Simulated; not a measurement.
# Cd: energies, forces and stress near the listed structure

Aim: see how energy, forces, stress and gap of Cd answer to random distortions, further strains and shifts, swapped elements, distortions that keep the symmetry. Nothing is relaxed unless a step says so.

Program: an electronic-structure code. Level of theory: DFT PBEsol, scalar-relativistic, plane waves, PAW. These are calculated values, not measurements.

## Step 1: The starting structure

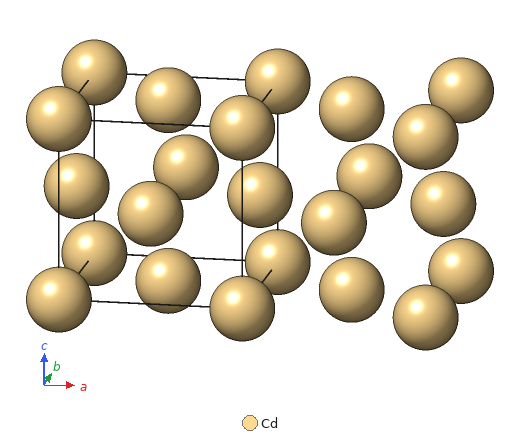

Start, viewed slightly off an axis; cadmium orange. 2×1×1 cells are drawn. Atoms on the faces are drawn again on the opposite ones. The cell drawn here is the conventional one.

Structure file:

```xyz
1
Lattice="0.0000 2.2181 2.2181 2.2181 0.0000 2.2181 2.2181 2.2181 0.0000" Properties=species:S:1:pos:R:3 pbc="T T T"
Cd    0.0000    0.0000    0.0000
```

The structure comes from the Materials Project (structure only).

## Step 2: Substitution of an element, cell strained: Cd → Zn, first probe

Against the listed cell: Zn takes all sites of Cd, and lengths are scaled by 0.908 as a first guess of the size; strain xx, yy, zz, yz, xz, xy = +0.4, +0.4, +0.4, +0.0, +0.0, +0.0 %.

input.yaml

```yaml
crystal:
  lattice:
    - [0.0, 2.0228584855, 2.0228584855]
    - [2.0228584855, 0.0, 2.0228584855]
    - [2.0228584855, 2.0228584855, 0.0]
  atoms:
    - { symbol: Zn, position: [0.0, 0.0, 0.0] }
basis:
  ecutwfc: 420
kpoints:
  mp_grid: { grid: [8, 8, 8] }
hamiltonian:
  xc: pbesol
scf:
  occupations: { method: gaussian, width: 0.1 }
output:
  forces: true
  stress: true
  eigenvalues: true
```

Started as:

```console
$ dft run input.yaml --threads 1 --pin off --max-ram 1331MiB --backend cpu --events-out ev --progress --plain --runs-dir out
```

Standard output (excerpt; [...] marks lines left out):

```text
[...]
SCF converged after 6 iterations
Free energy (F): -3280.795555 eV
[...]
E sigma→0 (E₀):  -3280.793611 eV
Entropy (-TS):   -0.003887 eV (-3.887 meV/atom)
Fermi energy:    9.234293 eV
[...]
--- Forces (eV/Å), atoms counted from 1 ---
  atom   1  Zn    -0.00000000    -0.00000000     0.00000000
[...]
--- Stress (GPa, compression-positive) ---
       -8.874321      -0.000000      -0.000000
        0.000000      -8.874321       0.000000
       -0.000000       0.000000      -8.874321
  P = ⅓ Tr σ = -8.8743 GPa (-88.743 kbar)
--- Band table (eV; the first three rows and the last of 29) ---
  k-point 0: bands = ["-0.0862", "2.2497", "2.2497", "2.2497", "2.5748", "2.5748", "26.6086", "26.6086", "26.6086", "27.5557"]
[...]
```

Wall time 0.4 s (1 thread of an x86-64 CPU, shared host); peak memory 0.31 GiB.

## Step 3: One element swapped, cell strained: Cd → Zn

input.yaml, as its differences from that of step 2:

```diff
@@ -10,3 +10,3 @@
 kpoints:
-  mp_grid: { grid: [8, 8, 8] }
+  mp_grid: { grid: [18, 18, 18] }
 hamiltonian:
```

Started as:

```console
$ dft run input.yaml --threads 1 --pin off --max-ram 1331MiB --backend cpu --events-out ev --progress --plain --runs-dir out
```

Standard output (excerpt; [...] marks lines left out):

```text
Warning: RAYON_NUM_THREADS=1 ignored (pool sized by the plan → 1); use --threads N
[...]
Pseudopotentials: kind: paw
Pseudopotential: Zn, paw, valence charge 12, recommended cutoff 420 eV (normal), Zn.paw
Functional definition: PBEsol
[...]
Crystal: 1 atoms, lattice volume = 16.555 Å³
Basis set: ecut = 420 eV, 331 PW (Γ), exchange–correlation on 40×40×40 points (8 copies of the dense FFT grid, shifted against one another)
Bands: 10, of which v1, the nominal top of the filled ones, is band 6 counted from 1 (5 counted from 0)
Symmetry: 48 space group operations
Space group: Fm-3m (ITA 225), of the structure as read, at distance tolerance 2.5e-5 Å
k-points: 195 of 5832
[...]
SCF iter   1: F=—  HF=-3280.799860 eV  |F-HF|=—  |Δ(HF+E_count)|=         —  Δρ=2.08e-3  dr2=2.83e-4  ethr=1.77e-3  ⟨swp⟩=4.7  Hψ=12431  notcnv=0
[...]
SCF iter   7: F=-3280.799254 eV  HF=-3280.799254 eV  |F-HF|=2.15e-9  |Δ(HF+E_count)|=   3.05e-8  Δρ=5.57e-6  dr2=2.66e-9  ethr=8.33e-10  ⟨swp⟩=4.1  Hψ=6298  notcnv=0
[...]
SCF converged after 7 iterations
Free energy (F): -3280.799254 eV
[...]
E sigma→0 (E₀):  -3280.798577 eV
Entropy (-TS):   -0.001354 eV (-1.354 meV/atom)
Fermi energy:    9.536464 eV
[...]
--- Forces (eV/Å), atoms counted from 1 ---
  atom   1  Zn    -0.00000000    -0.00000000    -0.00000000
[...]
--- Stress (GPa, compression-positive) ---
       -9.059517      -0.000000      -0.000000
        0.000000      -9.059517      -0.000000
       -0.000000      -0.000000      -9.059517
  P = ⅓ Tr σ = -9.0595 GPa (-90.595 kbar)
--- Band table (eV; the first three rows and the last of 195) ---
  k-point 0: bands = ["-0.0863", "2.2470", "2.2470", "2.2470", "2.5714", "2.5714", "26.6082", "26.6082", "26.6082", "27.5559"]
[...]
```

Run time: 1.4 s. Hardware: 1 thread of an x86-64 CPU, shared host; peak memory 0.36 GiB.

## Step 4: The same system, input altered

input.yaml, as its differences from that of step 3:

```diff
@@ -6,3 +6,3 @@
   atoms:
-    - { symbol: Zn, position: [0.0, 0.0, 0.0] }
+    - { symbol: ZNx, position: [0.0, 0.0, 0.0] }
 basis:
@@ -15,5 +15,6 @@
   occupations: { method: gaussian, width: 0.1 }
+  max_iter: 100
 output:
   forces: true
+  eigenvalues: true
   stress: true
-  eigenvalues: true
```

Started as:

```console
$ dft run input.yaml --threads 1 --pin off --max-ram 1331MiB --backend cpu --events-out ev --progress --plain --runs-dir out
```

Standard output:

```text
Error: YAML parse error: error: line 7 column 17: `ZNx` is not an element symbol (H … Og, case-exact)
 --> <input>:7:17
  |
5 |     - [2.0228584855, 2.0228584855, 0.0]
6 |   atoms:
7 |     - { symbol: ZNx, position: [0.0, 0.0, 0.0] }
  |                 ^ `ZNx` is not an element symbol (H … Og, case-exact)
8 | basis:
9 |   ecutwfc: 420
  |
```

Wall time 0.02 s (1 thread, shared host); peak memory 0.05 GiB.

## Step 5: Why it ended so

Nothing was computed: the input was turned down at the start. It says: «line 7 column 17: `ZNx` is not an element symbol (H … Og, case-exact)»

An atom's symbol is no element symbol as the program reads them.

Fix: mend the symbol.

## Step 6: Substitution of an element, cell strained: Cd → Zn, first probe

Against the listed cell: Zn takes all sites of Cd, and lengths are scaled by 0.908 as a first guess of the size; strain xx, yy, zz, yz, xz, xy = -1.7, -1.7, -1.7, +0.0, +0.0, +0.0 %.

input.yaml

```yaml
crystal:
  lattice:
    - [0.0, 1.9800838705, 1.9800838705]
    - [1.9800838705, 0.0, 1.9800838705]
    - [1.9800838705, 1.9800838705, 0.0]
  atoms:
    - { symbol: Zn, position: [0.0, 0.0, 0.0] }
basis:
  ecutwfc: 420
kpoints:
  mp_grid: { grid: [8, 8, 8] }
hamiltonian:
  xc: pbesol
scf:
  occupations: { method: gaussian, width: 0.1 }
output:
  forces: true
  stress: true
  eigenvalues: true
```

Started as:

```console
$ dft run input.yaml --threads 1 --pin off --max-ram 1331MiB --backend cpu --events-out ev --progress --plain --runs-dir out
```

Standard output (excerpt; [...] marks lines left out):

```text
[...]
SCF converged after 6 iterations
Free energy (F): -3280.844384 eV
[...]
E sigma→0 (E₀):  -3280.843279 eV
Entropy (-TS):   -0.002212 eV (-2.212 meV/atom)
Fermi energy:    10.161043 eV
[...]
--- Forces (eV/Å), atoms counted from 1 ---
  atom   1  Zn    -0.00000000    -0.00000000     0.00000000
[...]
--- Stress (GPa, compression-positive) ---
       -6.130945      -0.000000      -0.000000
       -0.000000      -6.130945       0.000000
       -0.000000      -0.000000      -6.130945
  P = ⅓ Tr σ = -6.1309 GPa (-61.309 kbar)
--- Band table (eV; the first three rows and the last of 29) ---
  k-point 0: bands = ["0.3331", "3.0099", "3.0099", "3.0099", "3.3781", "3.3781", "28.3667", "28.3667", "28.3667", "28.8959"]
[...]
```

Wall time 0.39 s (1 thread of an x86-64 CPU, shared host); peak memory 0.32 GiB.

## Step 7: Substitution of an element, cell strained: Cd → Zn

input.yaml, as its differences from that of step 6:

```diff
@@ -10,3 +10,3 @@
 kpoints:
-  mp_grid: { grid: [8, 8, 8] }
+  mp_grid: { grid: [18, 18, 18] }
 hamiltonian:
```

Started as:

```console
$ dft run input.yaml --threads 1 --pin off --max-ram 1331MiB --backend cpu --events-out ev --progress --plain --runs-dir out
```

Standard output (excerpt; [...] marks lines left out):

```text
Warning: RAYON_NUM_THREADS=1 ignored (pool sized by the plan → 1); use --threads N
[...]
[... 3 set-up lines as earlier in the session ...]
[...]
Crystal: 1 atoms, lattice volume = 15.527 Å³
Basis set: ecut = 420 eV, 307 PW (Γ), exchange–correlation on 40×40×40 points (8 copies of the dense FFT grid, shifted against one another)
Bands: 10, of which v1, the nominal top of the filled ones, is band 6 counted from 1 (5 counted from 0)
[... 2 set-up lines as earlier in the session ...]
k-points: 195 of 5832
[...]
SCF iter   1: F=—  HF=-3280.850012 eV  |F-HF|=—  |Δ(HF+E_count)|=         —  Δρ=3.19e-3  dr2=6.74e-4  ethr=1.77e-3  ⟨swp⟩=4.8  Hψ=12441  notcnv=0
[...]
SCF iter   7: F=-3280.849432 eV  HF=-3280.849432 eV  |F-HF|=3.41e-9  |Δ(HF+E_count)|=   5.33e-8  Δρ=5.67e-6  dr2=3.18e-9  ethr=8.33e-10  ⟨swp⟩=4.7  Hψ=7494  notcnv=0
[...]
SCF converged after 7 iterations
Free energy (F): -3280.849432 eV
[...]
E sigma→0 (E₀):  -3280.848808 eV
Entropy (-TS):   -0.001249 eV (-1.249 meV/atom)
Fermi energy:    10.447067 eV
[...]
--- Forces (eV/Å), atoms counted from 1 ---
  atom   1  Zn    -0.00000000    -0.00000000    -0.00000000
[...]
--- Stress (GPa, compression-positive) ---
       -6.362226      -0.000000      -0.000000
       -0.000000      -6.362226       0.000000
       -0.000000      -0.000000      -6.362226
  P = ⅓ Tr σ = -6.3622 GPa (-63.622 kbar)
--- Band table (eV; the first three rows and the last of 195) ---
  k-point 0: bands = ["0.3330", "3.0067", "3.0067", "3.0067", "3.3740", "3.3740", "28.3661", "28.3661", "28.3661", "28.8963"]
[...]
```

Wall time 1.2 s (1 thread of an x86-64 CPU, shared host); peak memory 0.35 GiB.

## Step 8: A change within the space group

The change: strain xx, yy, zz, yz, xz, xy = -1.2, -1.2, -1.2, +0.0, +0.0, +0.0 %.

input.yaml

```yaml
crystal:
  lattice:
    - [0.0, 2.1916872235, 2.1916872235]
    - [2.1916872235, 0.0, 2.1916872235]
    - [2.1916872235, 2.1916872235, 0.0]
  atoms:
    - { symbol: Cd, position: [0.0, 0.0, 0.0] }
basis:
  ecutwfc: 420
kpoints:
  mp_grid: { grid: [16, 16, 16] }
hamiltonian:
  xc: pbesol
scf:
  occupations: { method: gaussian, width: 0.1 }
output:
  forces: true
  stress: true
  eigenvalues: true
```

Started as:

```console
$ dft run input.yaml --threads 1 --pin off --max-ram 1331MiB --backend cpu --events-out ev --progress --plain --runs-dir out
```

Standard output (excerpt; [...] marks lines left out):

```text
Warning: RAYON_NUM_THREADS=1 ignored (pool sized by the plan → 1); use --threads N
[...]
[... 1 set-up line as earlier in the session ...]
Pseudopotential: Cd, paw, valence charge 20, recommended cutoff 420 eV (normal), Cd.paw
[... 1 set-up line as earlier in the session ...]
[...]
Crystal: 1 atoms, lattice volume = 21.056 Å³
Basis set: ecut = 420 eV, 411 PW (Γ), exchange–correlation on 48×48×48 points (8 copies of the dense FFT grid, shifted against one another)
Bands: 14, of which v1, the nominal top of the filled ones, is band 10 counted from 1 (9 counted from 0)
[... 1 set-up line as earlier in the session ...]
Space group: Fm-3m (ITA 225), of the structure as read, at distance tolerance 2.8e-5 Å
k-points: 145 of 4096
[...]
SCF iter   1: F=—  HF=-8184.045096 eV  |F-HF|=—  |Δ(HF+E_count)|=         —  Δρ=5.87e-3  dr2=5.87e-3  ethr=1.77e-3  ⟨swp⟩=5.0  Hψ=10265  notcnv=0
[...]
SCF iter   6: F=-8184.043143 eV  HF=-8184.043143 eV  |F-HF|=1.91e-11  |Δ(HF+E_count)|=  3.91e-11  Δρ=4.61e-7  dr2=2.92e-11  ethr=1.99e-12  ⟨swp⟩=1.1  Hψ=6157  notcnv=0
[...]
SCF converged after 6 iterations
Free energy (F): -8184.043143 eV
[...]
E sigma→0 (E₀):  -8184.041719 eV
Entropy (-TS):   -0.002848 eV (-2.848 meV/atom)
Fermi energy:    14.938580 eV
[...]
--- Forces (eV/Å), atoms counted from 1 ---
  atom   1  Cd    -0.00000000     0.00000000    -0.00000000
[...]
--- Stress (GPa, compression-positive) ---
       -0.193540      -0.000000      -0.000000
        0.000000      -0.193540      -0.000000
       -0.000000       0.000000      -0.193540
  P = ⅓ Tr σ = -0.1935 GPa (-1.935 kbar)
--- Band table (eV; the first three rows and the last of 145) ---
  k-point 0: bands = ["-87.9484", "-49.0073", "-49.0073", "-49.0073", "5.7781", "5.7781", "5.7781", "5.8518", "6.2749", "6.2749", "28.1890", "29.8873", "29.8873", "29.8873"]
[...]
```

Run time: 1.5 s. Hardware: 1 thread of an x86-64 CPU, shared host; peak memory 0.35 GiB.

(Part 1 of 2 ends here.)
